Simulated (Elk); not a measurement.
# A spectrum of Si on a coarse and a fine mesh

Si, cubic, space group Fd3̄m (No. 227), with a = 5.427 Å. Two runs with PBEsol in Elk differ in the mesh of k-points alone. The plot shows ε₂, with Lorentzian lines of 0.20 eV full width.

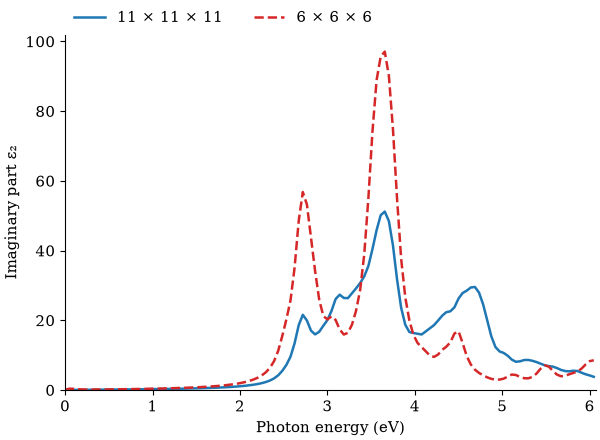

The two curves differ by up to 47 % of the tallest peak. The coarse mesh has peaks at 2.7 and 3.6 eV where the fine one gives less than two thirds of the height. With few points each transition shows as a line of its own, so such peaks belong largely to the sampling, not to the crystal. The dielectric constant ε∞ changes as well, from 18.12 to 14.08.

The crystal structure behind this run, an ordinary form of Si, was measured under non-ambient conditions.

Values given without a source come from calculations.

Wall times in the study that this comes from, which may hold more runs than are used here (Elk, PBEsol, LAPW, Si, 2 atoms), all on 4 threads of Arm Neoverse V1, shared host:

| run | k-mesh | wall time |
| --- | --- | --- |
| SCF | 11×11×11 | 6.8 s |
| independent-particle spectrum | 11×11×11 | 0.85 s |
| SCF | 6×6×6 | 2.6 s |
| independent-particle spectrum | 6×6×6 | 0.24 s |

Each time is that of one step. Some steps read the files of earlier runs, which need not all be listed here.
